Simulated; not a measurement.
# Vibrational spectrum of crystalline BiPd

Sobolevskite (BiPd), hexagonal, space group P6₃/mmc (No. 194); a = 4.258 Å and c = 5.625 Å. The plot shows phonons computed with PBEsol from force constants that density-functional perturbation theory gave on 3 × 3 × 2 wavevectors (a plane-wave cutoff of 420 eV and 9 × 9 × 6 k-points), at the computed lattice constants.

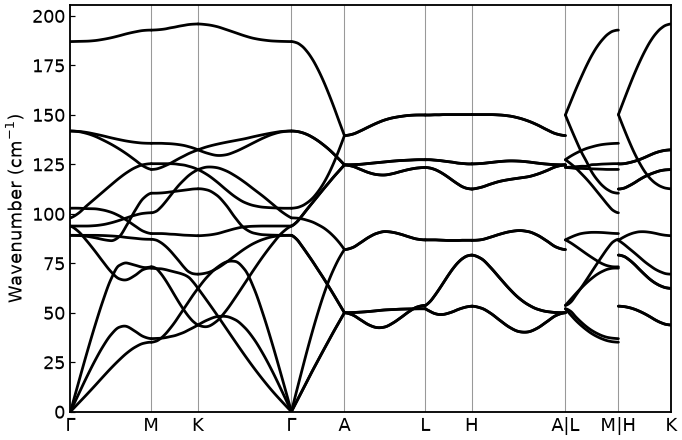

The top of the dispersion is 196 cm⁻¹, reached at K. Next to Γ, towards M, the slopes of the three acoustic branches are 1.0, 1.9 and 3.2 km/s; these are the speeds of sound in that direction. Along Γ–A, for example, the two lowest branches coincide: they are the transverse acoustic pair, which reaches 50.0 cm⁻¹ at A.

Run time: 11 min on 8 threads of Arm Neoverse V2, shared host (DFPT phonons and electron-phonon coupling, PBEsol, BiPd, 4 atoms, k-mesh 9×9×6, cutoff 420 eV, q-mesh 3×3×2, dense mesh 12×12×8).
